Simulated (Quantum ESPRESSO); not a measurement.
## Workfunction calculation of Ir4Ru3 (part 1 of 2)

Ir4Ru3 (slab, 7 atoms in the cell), computed with Kohn-Sham DFT of a periodic cell, PBE, PseudoDojo 0.4.1 SR PBE standard, no spin polarisation (Quantum ESPRESSO 7.5).

The structure derives from a Materials Project entry.

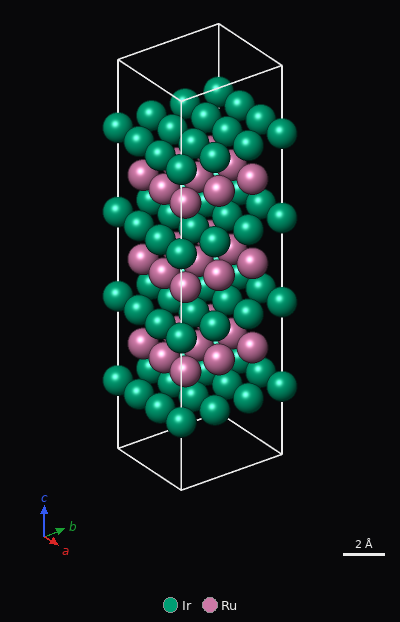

*The structure (spheres-only view of the 3 × 3 repeat of the cell, with the vacuum cut short, seen slightly off an axis).*

## Input
```
&CONTROL
  calculation = 'scf'
  prefix = 'pwscf'
  outdir = './tmp'
  pseudo_dir = './pseudo'
  tprnfor = .true.
  disk_io = 'low'
/
&SYSTEM
  ibrav = 0
  celldm(1) = 8
  nat = 7
  ntyp = 2
  ecutwfc = 84
  nbnd = 74
  occupations = 'smearing'
  smearing = 'fd'
  degauss = 0.00367493
/
&ELECTRONS
  conv_thr = 7d-09
  electron_maxstep = 150
  mixing_beta = 0.3
  mixing_mode = 'local-TF'
/
ATOMIC_SPECIES
Ir   192.2170 Ir.upf
Ru   101.0700 Ru.upf
CELL_PARAMETERS alat
  0.6436669578401   0.0000000000000   0.0000000000000
 -0.3218334789196   0.5574319370659   0.0000000000000
  0.0000000000000   0.0000000000000   6.6121736624943
ATOMIC_POSITIONS crystal
Ir     0.0000000000    0.0000000000    0.2679328058
Ru     0.6666666700    0.3333333400    0.3452885372
Ir     0.0000000000    0.0000000000    0.4226442686
Ru     0.6666666700    0.3333333400    0.5000000000
Ir     0.0000000000    0.0000000000    0.5773557314
Ru     0.6666666700    0.3333333400    0.6547114628
Ir     0.0000000000    0.0000000000    0.7320671942
K_POINTS automatic
11 11 1 0 0 0
```

## File pp_density.in
```
&INPUTPP
  prefix = 'pwscf'
  outdir = './tmp'
  filplot = 'density.dat'
  plot_num = 0
/
&PLOT
  nfile = 1
  filepp(1) = 'density.dat'
  iflag = 3
  output_format = 6
  fileout = 'density.cube'
/
```

## File pp_potential.in
```
&INPUTPP
  prefix = 'pwscf'
  outdir = './tmp'
  filplot = 'potential.dat'
  plot_num = 11
/
&PLOT
  nfile = 1
  filepp(1) = 'potential.dat'
  iflag = 3
  output_format = 6
  fileout = 'potential.cube'
/
```

## File pp_elf.in
```
&INPUTPP
  prefix = 'pwscf'
  outdir = './tmp'
  filplot = 'elf.dat'
  plot_num = 8
/
&PLOT
  nfile = 1
  filepp(1) = 'elf.dat'
  iflag = 3
  output_format = 6
  fileout = 'elf.cube'
/
```

Command:
```bash
OMP_NUM_THREADS=1 pw.x -in pw.in > pw.out
OMP_NUM_THREADS=1 pp.x -in pp_density.in > pp_density.out
OMP_NUM_THREADS=1 pp.x -in pp_potential.in > pp_potential.out
OMP_NUM_THREADS=1 pp.x -in pp_elf.in > pp_elf.out
```

## The program's output
```
This program is part of the open-source Quantum ESPRESSO suite
     for quantum simulation of materials; please cite
         "P. Giannozzi et al., J. Phys.:Condens. Matter 21 395502 (2009);
         "P. Giannozzi et al., J. Phys.:Condens. Matter 29 465901 (2017);
         "P. Giannozzi et al., J. Chem. Phys. 152 154105 (2020);
          URL
     in publications or presentations arising from this work. More details at

     Message from routine setup:
     using ibrav=0 with symmetry is DISCOURAGED, use correct ibrav instead

     G-vector sticks info
     --------------------
     sticks:   dense  smooth     PW     G-vecs:    dense   smooth      PW
     Sum         613     613    187               125865   125865   20129

     Using Slab Decomposition

     bravais-lattice index     =            0
     lattice parameter (alat)  =       8.0000  a.u.
     unit-cell volume          =    1214.6951 (a.u.)^3
     number of atoms/cell      =            7
     number of atomic types    =            2
     number of electrons       =       116.00
     number of Kohn-Sham states=           74
     kinetic-energy cutoff     =      84.0000  Ry
     charge density cutoff     =     336.0000  Ry
     scf convergence threshold =      7.0E-09
     mixing beta               =       0.3000
     number of iterations used =            8  local-TF  mixing
     Exchange-correlation= PBE
                           (   1   4   3   4   0   0   0)

     celldm(1)=   8.000000  celldm(2)=   0.000000  celldm(3)=   0.000000
     celldm(4)=   0.000000  celldm(5)=   0.000000  celldm(6)=   0.000000

     crystal axes: (cart. coord. in units of alat)
               a(1) = (   0.643667   0.000000   0.000000 )
               a(2) = (  -0.321833   0.557432   0.000000 )
               a(3) = (   0.000000   0.000000   6.612174 )

     reciprocal axes: (cart. coord. in units 2 pi/alat)
               b(1) = (  1.553598  0.896970 -0.000000 )
               b(2) = (  0.000000  1.793941  0.000000 )
               b(3) = (  0.000000 -0.000000  0.151236 )

     PseudoPot. # 1 for Ir read from file:
     Ir.upf
     Pseudo is Norm-conserving + core correction, Zval = 17.0
     Generated using ONCVPSP code by D. R. Hamann
     Using radial grid of 1310 points,  8 beta functions with:
                l(1) =   0
                l(2) =   0
                l(3) =   1
                l(4) =   1
                l(5) =   2
                l(6) =   2
                l(7) =   3
                l(8) =   3

     PseudoPot. # 2 for Ru read from file:
     Ru.upf
     Pseudo is Norm-conserving + core correction, Zval = 16.0
     Generated using ONCVPSP code by D. R. Hamann
     Using radial grid of 1584 points,  6 beta functions with:
                l(1) =   0
                l(2) =   0
                l(3) =   1
                l(4) =   1
                l(5) =   2
                l(6) =   2

     atomic species   valence    mass     pseudopotential
     Ir               17.00   192.21700     Ir( 1.00)
     Ru               16.00   101.07000     Ru( 1.00)

     12 Sym. Ops. (no inversion) found

   Cartesian axes

     site n.     atom                  positions (alat units)
         1        Ir     tau(   1) = (   0.0000000   0.0000000   1.7716182  )
         2        Ru     tau(   2) = (   0.3218335   0.1858106   2.2831078  )
         3        Ir     tau(   3) = (   0.0000000   0.0000000   2.7945973  )
         4        Ru     tau(   4) = (   0.3218335   0.1858106   3.3060868  )
         5        Ir     tau(   5) = (   0.0000000   0.0000000   3.8175764  )
         6        Ru     tau(   6) = (   0.3218335   0.1858106   4.3290659  )
         7        Ir     tau(   7) = (   0.0000000   0.0000000   4.8405554  )

     number of k points=    16  Fermi-Dirac smearing, width (Ry)=  0.0037
                       cart. coord. in units 2pi/alat
        k(    1) = (   0.0000000   0.0000000   0.0000000), wk =   0.0165289
        k(    2) = (   0.0000000   0.1630855   0.0000000), wk =   0.0991736
        k(    3) = (   0.0000000   0.3261711   0.0000000), wk =   0.0991736
        k(    4) = (   0.0000000   0.4892566   0.0000000), wk =   0.0991736
        k(    5) = (   0.0000000   0.6523422   0.0000000), wk =   0.0991736
        k(    6) = (   0.0000000   0.8154277   0.0000000), wk =   0.0991736
        k(    7) = (   0.1412362   0.2446283   0.0000000), wk =   0.0991736
        k(    8) = (   0.1412362   0.4077139   0.0000000), wk =   0.1983471
        k(    9) = (   0.1412362   0.5707994   0.0000000), wk =   0.1983471
        k(   10) = (   0.1412362   0.7338849   0.0000000), wk =   0.1983471
        k(   11) = (   0.1412362   0.8969705   0.0000000), wk =   0.0991736
        k(   12) = (   0.2824724   0.4892566   0.0000000), wk =   0.0991736
        k(   13) = (   0.2824724   0.6523422   0.0000000), wk =   0.1983471
        k(   14) = (   0.2824724   0.8154277   0.0000000), wk =   0.1983471
        k(   15) = (   0.4237087   0.7338849   0.0000000), wk =   0.0991736
        k(   16) = (   0.4237087   0.8969705   0.0000000), wk =   0.0991736

     Dense  grid:   125865 G-vectors     FFT dimensions: (  32,  32, 320)

     Initial potential from superposition of free atoms

     starting charge     115.9971, renormalised to     116.0000

     negative rho (up, down):  4.686E-05 0.000E+00
     Starting wfcs are   70 randomized atomic wfcs +    4 random wfcs

     Self-consistent Calculation

     iteration #  1     ecut=    84.00 Ry     beta= 0.30
     Davidson diagonalization with overlap
     ethr =  1.00E-02,  avg # of iterations =  6.1

     total energy              =   -1527.65020398 Ry
     estimated scf accuracy    <       2.33946549 Ry

     iteration #  2     ecut=    84.00 Ry     beta= 0.30
     Davidson diagonalization with overlap
     ethr =  2.02E-03,  avg # of iterations =  1.0

     total energy              =   -1527.68046431 Ry
     estimated scf accuracy    <       0.35037941 Ry

     iteration #  3     ecut=    84.00 Ry     beta= 0.30
     Davidson diagonalization with overlap
     ethr =  3.02E-04,  avg # of iterations =  2.1

     total energy              =   -1527.65285881 Ry
     estimated scf accuracy    <       0.17153561 Ry

     iteration #  4     ecut=    84.00 Ry     beta= 0.30
     Davidson diagonalization with overlap
     ethr =  1.48E-04,  avg # of iterations =  2.2

     total energy              =   -1527.65702125 Ry
     estimated scf accuracy    <       0.02485945 Ry

     iteration #  5     ecut=    84.00 Ry     beta= 0.30
     Davidson diagonalization with overlap
     ethr =  2.14E-05,  avg # of iterations =  6.1

     total energy              =   -1527.65959443 Ry
     estimated scf accuracy    <       0.00623953 Ry

     iteration #  6     ecut=    84.00 Ry     beta= 0.30
     Davidson diagonalization with overlap
     ethr =  5.38E-06,  avg # of iterations =  2.9

     total energy              =   -1527.65898335 Ry
     estimated scf accuracy    <       0.00466971 Ry

     iteration #  7     ecut=    84.00 Ry     beta= 0.30
     Davidson diagonalization with overlap
     ethr =  4.03E-06,  avg # of iterations =  5.7

     total energy              =   -1527.65905795 Ry
     estimated scf accuracy    <       0.00084528 Ry

     iteration #  8     ecut=    84.00 Ry     beta= 0.30
     Davidson diagonalization with overlap
     ethr =  7.29E-07,  avg # of iterations =  3.7

     total energy              =   -1527.65877526 Ry
     estimated scf accuracy    <       0.00068905 Ry

     iteration #  9     ecut=    84.00 Ry     beta= 0.30
     Davidson diagonalization with overlap
     ethr =  5.94E-07,  avg # of iterations =  6.1

     total energy              =   -1527.65880542 Ry
     estimated scf accuracy    <       0.00026634 Ry

     iteration # 10     ecut=    84.00 Ry     beta= 0.30
     Davidson diagonalization with overlap
     ethr =  2.30E-07,  avg # of iterations =  2.2

     negative rho (up, down):  6.515E-04 0.000E+00

     total energy              =   -1527.65886861 Ry
     estimated scf accuracy    <       0.00016682 Ry

     iteration # 11     ecut=    84.00 Ry     beta= 0.30
     Davidson diagonalization with overlap
     ethr =  1.44E-07,  avg # of iterations =  4.4

     negative rho (up, down):  9.092E-04 0.000E+00

     total energy              =   -1527.65890463 Ry
     estimated scf accuracy    <       0.00002559 Ry

     iteration # 12     ecut=    84.00 Ry     beta= 0.30
     Davidson diagonalization with overlap
     ethr =  2.21E-08,  avg # of iterations =  2.6

     negative rho (up, down):  4.876E-05 0.000E+00

     total energy              =   -1527.65891427 Ry
     estimated scf accuracy    <       0.00000736 Ry

     iteration # 13     ecut=    84.00 Ry     beta= 0.30
     Davidson diagonalization with overlap
     ethr =  6.34E-09,  avg # of iterations =  5.6

     negative rho (up, down):  4.522E-05 0.000E+00

     total energy              =   -1527.65891499 Ry
     estimated scf accuracy    <       0.00000075 Ry

     iteration # 14     ecut=    84.00 Ry     beta= 0.30
     Davidson diagonalization with overlap
     ethr =  6.44E-10,  avg # of iterations =  2.1

     negative rho (up, down):  5.518E-06 0.000E+00

     total energy              =   -1527.65891548 Ry
     estimated scf accuracy    <       0.00000012 Ry

     iteration # 15     ecut=    84.00 Ry     beta= 0.30
     Davidson diagonalization with overlap
     ethr =  1.03E-10,  avg # of iterations =  3.0

     negative rho (up, down):  2.072E-07 0.000E+00

     total energy              =   -1527.65891602 Ry
     estimated scf accuracy    <       0.00000006 Ry

     iteration # 16     ecut=    84.00 Ry     beta= 0.30
     Davidson diagonalization with overlap
     ethr =  5.31E-11,  avg # of iterations =  4.9

     End of self-consistent calculation

          k = 0.0000 0.0000 0.0000 ( 15809 PWs)   bands (ev):

   -81.9902 -81.9902 -81.4385 -81.4385 -62.2403 -62.2403 -62.1703 -38.8375
   -38.8236 -38.4817 -38.4817 -38.4814 -38.4814 -38.1588 -38.1588 -37.9535
   -37.9535 -37.9535 -37.9535 -32.2763 -32.2691 -32.2232 -31.8276 -31.8276
   -31.8276 -31.8276 -31.7485 -31.7485   1.2480   1.7953   2.7481   2.8647
     4.1272   4.3916   4.6210   7.2640   7.2640   7.3253   7.3920   7.3920
     7.6530   7.9242   7.9242   7.9301   7.9459   7.9664   7.9664   8.1733
     8.1733   8.3689   8.3689   8.5066   8.6067   8.6067   9.3051   9.3051
     9.7825   9.9226   9.9226  10.6133  10.6133  11.0691  11.0691  11.1565
    11.5392  11.5922  11.5922  11.7772  11.7772  11.7786  11.7786  16.1704
    16.4686  17.6089

          k = 0.0000 0.1631 0.0000 ( 15859 PWs)   bands (ev):

   -81.9870 -81.9869 -81.4352 -81.4352 -62.2327 -62.2327 -62.1626 -38.8302
   -38.8175 -38.5289 -38.5287 -38.4930 -38.4927 -38.1525 -38.1525 -38.0000
   -38.0000 -37.9647 -37.9647 -32.2680 -32.2620 -32.2173 -31.8834 -31.8833
   -31.8408 -31.8408 -31.8044 -31.7617   1.5664   2.1067   3.0630   3.1869
     4.3623   4.6432   4.8843   6.8936   7.0903   7.2821   7.3742   7.4949
     7.5795   7.6298   7.7846   7.8112   7.8686   8.0917   8.1181   8.1657
     8.2554   8.3891   8.4379   8.5623   8.6494   8.8149   9.0070   9.1892
     9.4153   9.6969   9.8386  10.1991  10.4009  10.5342  10.8623  11.0339
    11.4334  11.5974  11.8310  11.8722  12.2190  12.9890  13.5102  16.4057
    16.7194  17.8319

          k = 0.0000 0.3262 0.0000 ( 15905 PWs)   bands (ev):

   -81.9782 -81.9782 -81.4265 -81.4265 -62.2122 -62.2122 -62.1421 -38.8104
   -38.8012 -38.6548 -38.6537 -38.5233 -38.5229 -38.1369 -38.1369 -38.1224
   -38.1224 -37.9946 -37.9946 -32.2462 -32.2431 -32.2010 -32.0315 -32.0313
   -31.9527 -31.8760 -31.8760 -31.7970   2.4258   2.9185   3.8569   3.9991
     4.8839   5.2003   5.4483   6.4071   6.5120   6.7059   6.9421   7.0530
     7.1773   7.5666   7.5984   7.7573   7.8942   8.0955   8.1926   8.3992
     8.4554   8.4763   8.6055   8.6136   8.9948   8.9985   9.0549   9.3240
     9.3491   9.3520   9.8311   9.8800  10.3803  10.4367  11.0002  11.1369
    11.5921  11.9307  12.0641  12.1559  13.3355  14.5353  15.4784  17.0960
    17.4840  18.4618

          k = 0.0000 0.4893 0.0000 ( 15857 PWs)   bands (ev):

   -81.9667 -81.9666 -81.4150 -81.4150 -62.1853 -62.1853 -62.1152 -38.8173
   -38.8150 -38.7842 -38.7796 -38.5627 -38.5622 -38.2836 -38.2836 -38.1130
   -38.1130 -38.0335 -38.0335 -32.2234 -32.2223 -32.2188 -32.2187 -32.1773
   -32.1433 -31.9218 -31.9218 -31.8428   3.4306   3.7152   4.4998   4.6280
     5.0499   5.3385   5.3842   6.0399   6.1670   6.2900   6.7058   6.7566
     6.8032   7.4312   7.6460   7.9684   8.0031   8.0404   8.3010   8.3473
     8.4072   8.8126   8.8288   8.8973   9.2792   9.7001   9.7691  10.0901
    10.2145  10.2182  10.2337  10.6246  10.7208  10.7555  11.2009  11.5489
    11.6156  12.0172  12.2326  12.9720  14.4344  15.9724  17.2594  18.1676
    18.7973  19.3511

          k = 0.0000 0.6523 0.0000 ( 15791 PWs)   bands (ev):

   -81.9560 -81.9560 -81.4045 -81.4045 -62.1604 -62.1604 -62.0903 -38.9637
   -38.9605 -38.7604 -38.7601 -38.5987 -38.5981 -38.4277 -38.4277 -38.0925
   -38.0925 -38.0691 -38.0691 -32.3945 -32.3944 -32.3165 -32.1957 -32.1954
   -32.1558 -31.9636 -31.9636 -31.8847   3.8089   3.8302   4.4536   4.6169
     4.8865   4.9377   5.0264   5.6518   5.9622   5.9797   6.3793   6.3926
     6.9027   7.7211   8.0186   8.1723   8.1744   8.4453   8.4930   8.9475
     9.2430   9.2444   9.4871   9.7010  10.1409  10.3903  10.8840  11.2411
    11.2441  11.2548  11.3001  11.5927  11.6133  11.6580  11.7770  11.8610
    12.1078  12.1607  12.3557  13.7984  15.3744  17.1234  18.7740  19.4209
    20.3337  20.3486

          k = 0.0000 0.8154 0.0000 ( 15725 PWs)   bands (ev):
```

Run time: the Quantum ESPRESSO run behind this took 9.5 min (wall time) on one thread of Intel Xeon Platinum 8259CL (Skylake/Cascade Lake). The host was shared with other jobs.
